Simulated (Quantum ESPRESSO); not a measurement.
# Neighbours in LiAg, shell by shell

LiAg (space group Pm3̄m, No. 221), a = 3.102 Å. Cell and atoms were relaxed with PBEsol in Quantum ESPRESSO.

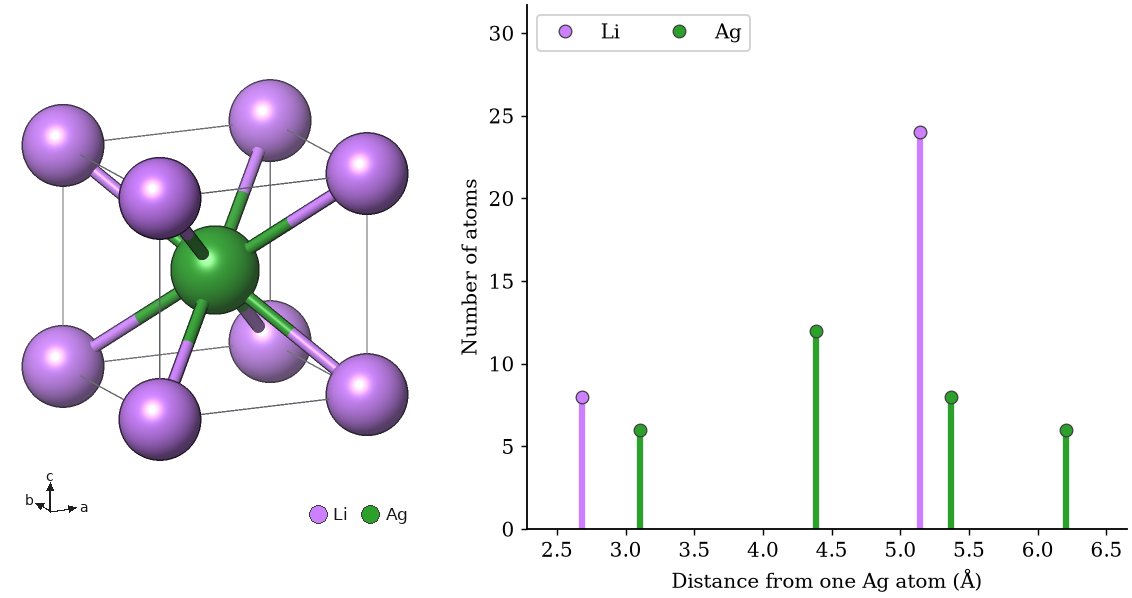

Counting outward from one Ag, the atoms come in shells: 8 Li at 2.69 Å, 6 Ag at 3.10 Å, 12 Ag at 4.39 Å and 24 Li at 5.14 Å. These are the distances at which a pair distribution function of the crystal peaks. The nearest other Ag atoms lie 3.10 Å away, 1.15 times as far as the first shell.

| distance (Å) | element | atoms |
| --- | --- | --- |
| 2.686 | Li | 8 |
| 3.102 | Ag | 6 |
| 4.386 | Ag | 12 |
| 5.143 | Li | 24 |
| 5.372 | Ag | 8 |
| 6.203 | Ag | 6 |

The run (Quantum ESPRESSO's pw.x, cell relaxation, PBEsol, LiAg, 2 atoms, k-mesh 10×10×10, cutoff 1115.7 eV) took 30 s on 4 MPI ranks of Intel Xeon at 2.30GHz, shared host.

[This study's Quantum ESPRESSO runs used version 7.5.]
